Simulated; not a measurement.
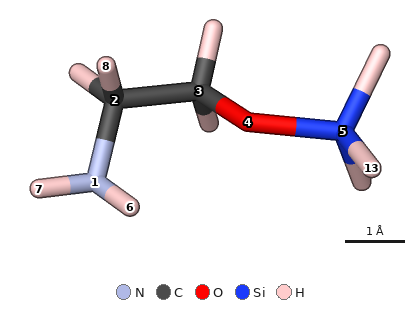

Figure 1. The starting structure (stick view, seen at a tilt; atoms are numbered from 1 in the order of the input). Bond lengths as drawn: C–C 1.51 Å, C–H 1.09 to 1.10 Å, C–N 1.45 Å, C–O 1.42 Å, H–N 1.01 Å, H–Si 1.48 to 1.49 Å and O–Si 1.64 Å.

**Run report: C$_{2}$H$_{9}$NOSi, molecular dynamics (part 1 of 3)**

- system: C$_{2}$H$_{9}$NOSi, SMILES NCCO[SiH3]
- method: UKS revPBE/def2-SVP

The geometry comes from this level: PBE0-D4/def2-TZVP. Figures and captions count atoms from 1; the log counts them from 0 in places.

## Log
```
Functional definition: revPBE
  name "revPBE"
  cite "Zhang & Yang, Phys. Rev. Lett. 80, 890 (1998) doi:10.1103/PhysRevLett.80.890"
  cite "Perdew, Burke & Ernzerhof, Phys. Rev. Lett. 77, 3865 (1996) doi:10.1103/PhysRevLett.77.3865"
  parameter kappa = 1.245
  parameter beta = 0.06672455060314922
  exchange = pbe_x(kappa = kappa, mu = beta*pi^2/3)
  correlation = pbe_c(beta = beta)
1349 factors; their error is unknown
mean field evaluation 1: about -13615.0732 eV, gradient 4.8e1 eV
mean field evaluation 2: about -13550.7430 eV, gradient 1.2e2 eV
mean field evaluation 4: about -13625.2087 eV, gradient 7.4e0 eV
mean field evaluation 8: about -13625.4496 eV, gradient 2.8e-1 eV
mean field evaluation 16: about -13625.3658 eV, gradient 3.6e-4 eV
mean field -13625.36577309 eV, -500.7229565564 hartree, gradient 7.8e-6 eV, S^2 0.000000; 0 other end points of the search recorded, 0 dependent functions left out
the calculation of the forces begins
reference -13625.36582294 eV, -500.7229583883 hartree; 25, 25 occupied and 94, 94 virtual orbitals, 1349 factors
md step     0: t =     0.00 fs  T =  1500.0 K  F+E_penalty+E_count = -13625.36577309 eV  E_kin = 2.326680 eV  conserved = -13623.03909311 eV  (30 SCF iters)
these checks for a lower state are left out or cut short: starts, cluster_reference, orbital_swaps, neighbouring_geometries, increment
1349 factors; their error is unknown
mean field -13623.00078639 eV, -500.6360448983 hartree, gradient 8.9e-6 eV, S^2 0.000000; 0 other end points of the search recorded, 0 dependent functions left out
the calculation of the forces begins
reference -13623.00083543 eV, -500.6360467006 hartree; 25, 25 occupied and 94, 94 virtual orbitals, 1349 factors
md step     1: t =     2.00 fs  T =  1045.8 K  F+E_penalty+E_count = -13623.00078639 eV  E_kin = 1.622142 eV  conserved = -13621.37864424 eV  (35 SCF iters)
[... from here on the SCF iterations and repeated set-up lines of each step are left out, up to the last step ...]
md step     2: t =     4.00 fs  T =  2385.1 K  F+E_penalty+E_count = -13623.49072742 eV  E_kin = 3.699618 eV  conserved = -13619.79110971 eV  (36 SCF iters)
md step     3: t =     6.00 fs  T =  1039.7 K  F+E_penalty+E_count = -13621.31160010 eV  E_kin = 1.612670 eV  conserved = -13619.69892997 eV  (45 SCF iters)
md step     4: t =     8.00 fs  T =   492.6 K  F+E_penalty+E_count = -13620.48088653 eV  E_kin = 0.764134 eV  conserved = -13619.71675204 eV  (123 SCF iters)
md step     5: t =    10.00 fs  T =   597.3 K  F+E_penalty+E_count = -13620.68968505 eV  E_kin = 0.926557 eV  conserved = -13619.76312818 eV  (45 SCF iters)
md step     6: t =    12.00 fs  T =   743.3 K  F+E_penalty+E_count = -13621.00865226 eV  E_kin = 1.152935 eV  conserved = -13619.85571707 eV  (50 SCF iters)
md step     7: t =    14.00 fs  T =  1081.3 K  F+E_penalty+E_count = -13621.27548249 eV  E_kin = 1.677257 eV  conserved = -13619.59822537 eV  (55 SCF iters)
md step     8: t =    16.00 fs  T =  2189.1 K  F+E_penalty+E_count = -13623.02546858 eV  E_kin = 3.395532 eV  conserved = -13619.62993646 eV  (39 SCF iters)
md step     9: t =    18.00 fs  T =  1904.6 K  F+E_penalty+E_count = -13623.58826837 eV  E_kin = 2.954243 eV  conserved = -13620.63402539 eV  (37 SCF iters)
md step    10: t =    20.00 fs  T =  8444.1 K  F+E_penalty+E_count = -13615.98655435 eV  E_kin = 13.097832 eV  conserved = -13602.88872236 eV  (37 SCF iters)
md step    11: t =    22.00 fs  T = 41558.4 K  F+E_penalty+E_count = -13620.10322469 eV  E_kin = 64.462057 eV  conserved = -13555.64116811 eV  (114 SCF iters)
md step    12: t =    24.00 fs  T = 41468.7 K  F+E_penalty+E_count = -13620.14536272 eV  E_kin = 64.322934 eV  conserved = -13555.82242953 eV  (102 SCF iters)
md step    13: t =    26.00 fs  T = 41385.4 K  F+E_penalty+E_count = -13619.78378044 eV  E_kin = 64.193665 eV  conserved = -13555.59011654 eV  (44 SCF iters)
md step    14: t =    28.00 fs  T = 41688.3 K  F+E_penalty+E_count = -13620.21236785 eV  E_kin = 64.663524 eV  conserved = -13555.54884471 eV  (38 SCF iters)
md step    15: t =    30.00 fs  T = 41332.1 K  F+E_penalty+E_count = -13619.57196985 eV  E_kin = 64.111012 eV  conserved = -13555.46095860 eV  (32 SCF iters)
md step    16: t =    32.00 fs  T = 41216.1 K  F+E_penalty+E_count = -13619.39204155 eV  E_kin = 63.931069 eV  conserved = -13555.46097300 eV  (34 SCF iters)
md step    17: t =    34.00 fs  T = 41454.4 K  F+E_penalty+E_count = -13619.79023746 eV  E_kin = 64.300699 eV  conserved = -13555.48953950 eV  (34 SCF iters)
md step    18: t =    36.00 fs  T = 41537.9 K  F+E_penalty+E_count = -13620.09782827 eV  E_kin = 64.430237 eV  conserved = -13555.66759189 eV  (32 SCF iters)
md step    19: t =    38.00 fs  T = 41331.6 K  F+E_penalty+E_count = -13619.14143056 eV  E_kin = 64.110257 eV  conserved = -13555.03117460 eV  (32 SCF iters)
md step    20: t =    40.00 fs  T = 41689.7 K  F+E_penalty+E_count = -13619.49549182 eV  E_kin = 64.665701 eV  conserved = -13554.82979187 eV  (38 SCF iters)
md step    21: t =    42.00 fs  T = 41092.6 K  F+E_penalty+E_count = -13618.48878754 eV  E_kin = 63.739577 eV  conserved = -13554.74921093 eV  (35 SCF iters)
md step    22: t =    44.00 fs  T = 40886.6 K  F+E_penalty+E_count = -13618.21008784 eV  E_kin = 63.419970 eV  conserved = -13554.79011820 eV  (36 SCF iters)
md step    23: t =    46.00 fs  T = 41054.7 K  F+E_penalty+E_count = -13618.40670225 eV  E_kin = 63.680730 eV  conserved = -13554.72597271 eV  (36 SCF iters)
md step    24: t =    48.00 fs  T = 41656.6 K  F+E_penalty+E_count = -13619.45951469 eV  E_kin = 64.614439 eV  conserved = -13554.84507595 eV  (34 SCF iters)
md step    25: t =    50.00 fs  T = 41023.4 K  F+E_penalty+E_count = -13618.76281526 eV  E_kin = 63.632275 eV  conserved = -13555.13054087 eV  (39 SCF iters)
md step    26: t =    52.00 fs  T = 41149.0 K  F+E_penalty+E_count = -13619.51953666 eV  E_kin = 63.827055 eV  conserved = -13555.69248207 eV  (32 SCF iters)
md step    27: t =    54.00 fs  T = 41085.6 K  F+E_penalty+E_count = -13619.20517777 eV  E_kin = 63.728620 eV  conserved = -13555.47655886 eV  (39 SCF iters)
md step    28: t =    56.00 fs  T = 40529.6 K  F+E_penalty+E_count = -13618.23162558 eV  E_kin = 62.866298 eV  conserved = -13555.36532812 eV  (35 SCF iters)
md step    29: t =    58.00 fs  T = 40504.8 K  F+E_penalty+E_count = -13618.23396112 eV  E_kin = 62.827869 eV  conserved = -13555.40609276 eV  (35 SCF iters)
md step    30: t =    60.00 fs  T = 40784.2 K  F+E_penalty+E_count = -13618.67664693 eV  E_kin = 63.261250 eV  conserved = -13555.41539744 eV  (34 SCF iters)
md step    31: t =    62.00 fs  T = 40909.3 K  F+E_penalty+E_count = -13619.06471688 eV  E_kin = 63.455264 eV  conserved = -13555.60945336 eV  (34 SCF iters)
md step    32: t =    64.00 fs  T = 40946.6 K  F+E_penalty+E_count = -13618.72234496 eV  E_kin = 63.513033 eV  conserved = -13555.20931309 eV  (33 SCF iters)
md step    33: t =    66.00 fs  T = 41318.7 K  F+E_penalty+E_count = -13619.19521054 eV  E_kin = 64.090223 eV  conserved = -13555.10498823 eV  (39 SCF iters)
md step    34: t =    68.00 fs  T = 40838.1 K  F+E_penalty+E_count = -13618.38423016 eV  E_kin = 63.344822 eV  conserved = -13555.03940842 eV  (36 SCF iters)
md step    35: t =    70.00 fs  T = 40502.6 K  F+E_penalty+E_count = -13617.82464735 eV  E_kin = 62.824409 eV  conserved = -13555.00023895 eV  (36 SCF iters)
md step    36: t =    72.00 fs  T = 40671.9 K  F+E_penalty+E_count = -13618.09859736 eV  E_kin = 63.086927 eV  conserved = -13555.01167103 eV  (35 SCF iters)
md step    37: t =    74.00 fs  T = 41204.8 K  F+E_penalty+E_count = -13618.99514758 eV  E_kin = 63.913666 eV  conserved = -13555.08148207 eV  (34 SCF iters)
md step    38: t =    76.00 fs  T = 40880.8 K  F+E_penalty+E_count = -13618.75759863 eV  E_kin = 63.410953 eV  conserved = -13555.34664648 eV  (39 SCF iters)
md step    39: t =    78.00 fs  T = 40828.3 K  F+E_penalty+E_count = -13618.90420434 eV  E_kin = 63.329595 eV  conserved = -13555.57461049 eV  (34 SCF iters)
md step    40: t =    80.00 fs  T = 40918.0 K  F+E_penalty+E_count = -13618.82484111 eV  E_kin = 63.468773 eV  conserved = -13555.35606842 eV  (34 SCF iters)
md step    41: t =    82.00 fs  T = 40596.4 K  F+E_penalty+E_count = -13618.31188686 eV  E_kin = 62.969850 eV  conserved = -13555.34203728 eV  (35 SCF iters)
md step    42: t =    84.00 fs  T = 40492.2 K  F+E_penalty+E_count = -13618.10376999 eV  E_kin = 62.808296 eV  conserved = -13555.29547432 eV  (35 SCF iters)
md step    43: t =    86.00 fs  T = 40737.1 K  F+E_penalty+E_count = -13618.55215285 eV  E_kin = 63.188093 eV  conserved = -13555.36406008 eV  (34 SCF iters)
md step    44: t =    88.00 fs  T = 40947.8 K  F+E_penalty+E_count = -13618.96704756 eV  E_kin = 63.514927 eV  conserved = -13555.45212148 eV  (32 SCF iters)
md step    45: t =    90.00 fs  T = 40635.6 K  F+E_penalty+E_count = -13617.82486202 eV  E_kin = 63.030672 eV  conserved = -13554.79419102 eV  (37 SCF iters)
md step    46: t =    92.00 fs  T = 41456.8 K  F+E_penalty+E_count = -13619.18648894 eV  E_kin = 64.304421 eV  conserved = -13554.88206897 eV  (38 SCF iters)
md step    47: t =    94.00 fs  T = 40811.0 K  F+E_penalty+E_count = -13617.99845062 eV  E_kin = 63.302805 eV  conserved = -13554.69564658 eV  (36 SCF iters)
md step    48: t =    96.00 fs  T = 40510.9 K  F+E_penalty+E_count = -13617.59904457 eV  E_kin = 62.837295 eV  conserved = -13554.76174997 eV  (38 SCF iters)
md step    49: t =    98.00 fs  T = 40437.2 K  F+E_penalty+E_count = -13617.43479028 eV  E_kin = 62.723024 eV  conserved = -13554.71176673 eV  (38 SCF iters)
these checks for a lower state are left out or cut short: starts, cluster_reference, orbital_swaps, neighbouring_geometries, increment
1349 factors; their error is unknown
mean field -13618.08710527 eV, -500.4554704476 hartree, gradient 2.4e-5 eV, S^2 1.004403; 0 other end points of the search recorded, 0 dependent functions left out
the calculation of the forces begins
reference -13618.08718579 eV, -500.4554734069 hartree; 25, 25 occupied and 94, 94 virtual orbitals, 1349 factors
1349 factors; their error is unknown
mean field evaluation 480: about -13608.8127 eV, gradient 2.7e-1 eV
mean field -13618.08710527 eV, -500.4554704476 hartree, gradient 2.4e-5 eV, S^2 1.004403; 3 other end points of the search recorded, 0 dependent functions left out
the calculation of the forces begins
reference -13618.08718579 eV, -500.4554734069 hartree; 25, 25 occupied and 94, 94 virtual orbitals, 1349 factors
md step    50: t =   100.00 fs  T = 40840.1 K  F+E_penalty+E_count = -13618.08710527 eV  E_kin = 63.347844 eV  conserved = -13554.73926189 eV  (93 SCF iters)
```

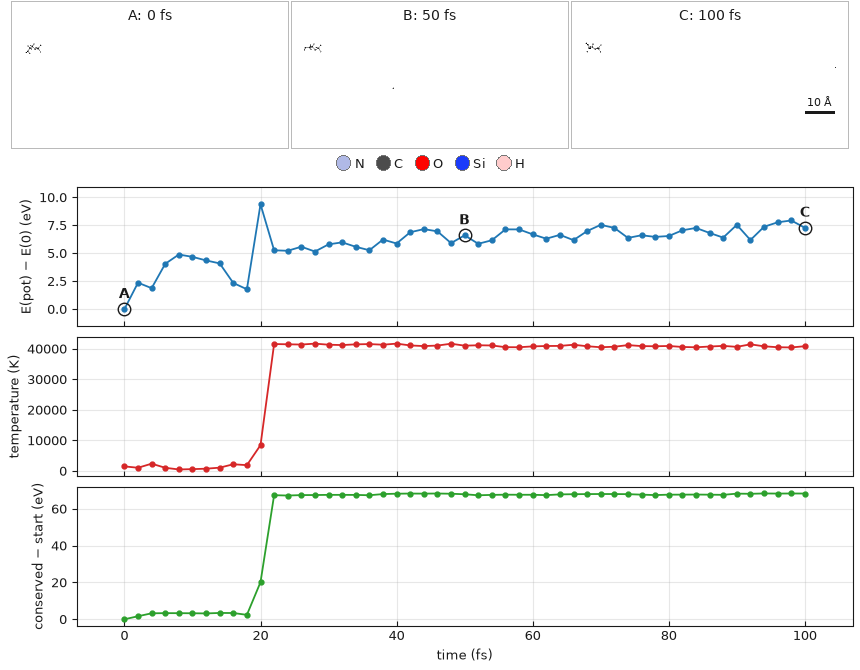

Figure 2. Frames of the molecular dynamics (ball-and-stick, seen at a tilt) above the curves, on which the letters mark them. The trajectory kept here has 51 frames over 100 fs. The temperature starts at 1500 K, ranges from 493 to 41690 K and averages 40829 K over the second half. The potential energy ends 7.279 eV above its first value. The conserved quantity stays within 68 eV. After an unweighted best fit of the last frame on the first, the root-mean-square displacement is 21.84 Å, and H6 has moved furthest (78.05 Å).

```
Total energy: -13618.08718579 eV, -500.4554734069 hartree
Atom 0 at     1.789879    -1.646414     2.014833 Å, force     2.880135    -3.216327     3.517292 eV/Å
Atom 1 at     0.787171    -0.746698     2.443079 Å, force    -0.132809     2.692251    -0.978165 eV/Å
Atom 2 at     0.874689    -0.325637     0.876926 Å, force     0.750737     2.808181     0.026380 eV/Å
Atom 3 at     0.127950     0.629241     0.182999 Å, force    -1.480511     0.243884     0.393573 eV/Å
Atom 4 at     0.108510     1.281037    -1.345233 Å, force     0.022739     0.678265    -1.637476 eV/Å
Atom 5 at   -61.036764    14.118654   -57.783938 Å, force    -0.000000     0.000000    -0.000001 eV/Å
Atom 6 at     1.964359    -2.543768     2.623787 Å, force    -0.751072     1.516629    -0.430945 eV/Å
Atom 7 at     1.002745     0.358446     3.306633 Å, force    -0.359717    -3.329146    -2.266495 eV/Å
Atom 8 at    -0.156303    -1.277833     2.682311 Å, force    -0.246620     0.381264     0.596805 eV/Å
Atom 9 at     1.896337     0.108861     0.809906 Å, force     0.285369    -0.613993     0.243390 eV/Å
Atom 10 at     0.894243    -1.278493     0.382916 Å, force    -0.376209    -0.887188    -1.030108 eV/Å
Atom 11 at     1.297834     2.137410    -1.921316 Å, force    -0.373926    -0.363093     0.943011 eV/Å
Atom 12 at    -1.100021     2.145050    -1.156811 Å, force    -0.016914     0.157768    -0.379762 eV/Å
Atom 13 at    -0.021930     0.396520    -2.634318 Å, force    -0.201203    -0.068494     1.002500 eV/Å
Dipole moment:     0.030435    -0.301534     0.359351 e Å
```

## Trajectory as extended XYZ (Å, eV, eV/Å), 33 of the 51 frames kept, from step=0 to step=50
```
14
Properties=species:S:1:pos:R:3:forces:R:3 step=0 time_fs=0.0 energy=-13625.36577 temperature=1500.0
N    -0.9650   -0.7553    1.7757    0.5381   0.3117   0.4313
C    -0.0518   -1.3819    0.8386   -0.2323   0.1625   0.2422
C     0.6784   -0.3245    0.0505   -0.0913  -0.0856  -0.0610
O    -0.2629    0.3991   -0.7241   -0.6639  -0.7556   0.3534
Si    0.1488    1.7366   -1.5848    0.2025   0.8336  -0.5514
H    -1.6373   -0.1980    1.2624   -0.4623   0.3067  -0.3207
H    -1.4853   -1.4520    2.2924   -0.3817  -0.4373   0.3032
H    -0.5359   -2.0677    0.1255   -0.1840  -0.4421  -0.4507
H     0.6909   -1.9612    1.3966    0.3966  -0.3548   0.2605
H     1.1953    0.3522    0.7431    0.3174   0.3201   0.3857
H     1.4235   -0.7935   -0.6047    0.4593  -0.2569  -0.3277
H     0.7318    2.7806   -0.6972    0.1431   0.3030   0.1917
H    -1.0988    2.2301   -2.2123   -0.2858   0.1383  -0.1672
H     1.1553    1.4065   -2.6328    0.2444  -0.0436  -0.2894
14
Properties=species:S:1:pos:R:3:forces:R:3 step=2 time_fs=4.0 energy=-13623.49073 temperature=2385.1
N    -0.9558   -0.7410    1.7573   -2.1802   1.3611  -1.1176
C    -0.0121   -1.3960    0.7929   -2.0497  -0.3212   0.6465
C     0.6303   -0.2742    0.0584    3.5036  -1.2960   1.1629
O    -0.2952    0.3800   -0.6699   -1.5945   1.9840  -1.0208
Si    0.1775    1.7286   -1.5880   -2.4036  -0.9016  -0.5145
H    -1.9067    0.0602    1.1824    3.3496  -3.6743   1.9279
H    -1.3166   -1.5564    2.3145   -0.8495   1.0868  -0.4636
H    -0.4689   -2.1131    0.0340    0.0055   0.3227   0.3436
H     0.6365   -2.0334    1.4465    0.2996   0.4301  -0.3586
H     1.2240    0.3083    0.8625   -0.6758   0.0785  -0.8815
H     1.3748   -0.6907   -0.6527    0.6361  -0.2307   0.0543
H     0.7110    2.7598   -0.7642    0.7971   1.1600   0.8771
H    -1.1816    2.1392   -2.1408    0.4336   0.1541  -0.0435
H     1.0517    1.3182   -2.6785    0.7281  -0.1535  -0.6122
14
Properties=species:S:1:pos:R:3:forces:R:3 step=3 time_fs=6.0 energy=-13621.31160 temperature=1039.7
N    -0.9402   -0.7475    1.7578   -0.3209   2.2050  -1.9739
C     0.0045   -1.3959    0.7813   -3.3982  -1.8550  -0.4282
C     0.6194   -0.2534    0.0686    4.5053  -2.3564  -0.0681
O    -0.3166    0.3761   -0.6456   -1.4908   2.7068  -1.4422
Si    0.1874    1.7231   -1.5906   -1.9610  -0.4932  -0.2222
H    -2.1522    0.2405    1.0570    2.7301  -3.0170   1.5053
H    -1.2610   -1.5326    2.2912   -1.7887  -0.7545   0.6506
H    -0.5032   -2.2161   -0.0966    1.0668   1.8838   2.1059
H     0.6302   -2.0521    1.4579    0.1506   0.5526  -0.5966
H     1.2056    0.2893    0.8795   -0.4695   0.4764  -0.6230
H     1.4019   -0.6620   -0.6925   -0.2064   0.2070   0.9825
H     0.7456    2.8175   -0.7456    0.3217   0.0934   0.0326
H    -1.2051    2.1023   -2.1087    0.6175   0.2290  -0.0599
H     1.0432    1.2641   -2.7403    0.2434   0.1222   0.1371
14
Properties=species:S:1:pos:R:3:forces:R:3 step=5 time_fs=10.0 energy=-13620.68968 temperature=597.3
N    -0.9114   -0.7461    1.7441   -1.2549  -0.8402  -0.0794
C     0.0054   -1.4135    0.7539   -2.4945  -0.9935  -0.3698
C     0.6383   -0.2361    0.0850    1.8087  -2.1787  -0.9503
O    -0.3688    0.3880   -0.6077    0.1459   2.3954  -1.4165
Si    0.1999    1.7105   -1.5965   -0.9069  -0.1522   0.2835
H    -2.3603    0.2917    0.9616    1.7003  -1.6467   0.8829
H    -1.3360   -1.5576    2.3054   -0.2044   1.0191  -0.8088
H    -0.4477   -2.1967   -0.1042    0.6517   1.6609   1.9119
H     0.6402   -2.0349    1.4153    0.5167  -0.0304  -0.1265
H     1.1365    0.3254    0.8722    0.2816   0.9383   0.4957
H     1.4251   -0.5787   -0.6540    0.1125  -0.0244   0.4069
H     0.8355    2.9096   -0.7301   -0.2915  -1.1618  -0.8589
H    -1.1849    2.0602   -2.0560    0.1918   0.5355  -0.3617
H     1.0397    1.1797   -2.8241   -0.2570   0.4787   0.9910
```

Cost: the run behind this (14 atoms in its input) needed 1.8 min of wall time on 4 threads of Intel Xeon Platinum 8259CL. Command: `dft run in.yaml --threads 4 --pin off --events-out ev --progress --plain --max-ram 10444MiB`. The host was shared, so the time is rough. The program was a development build.
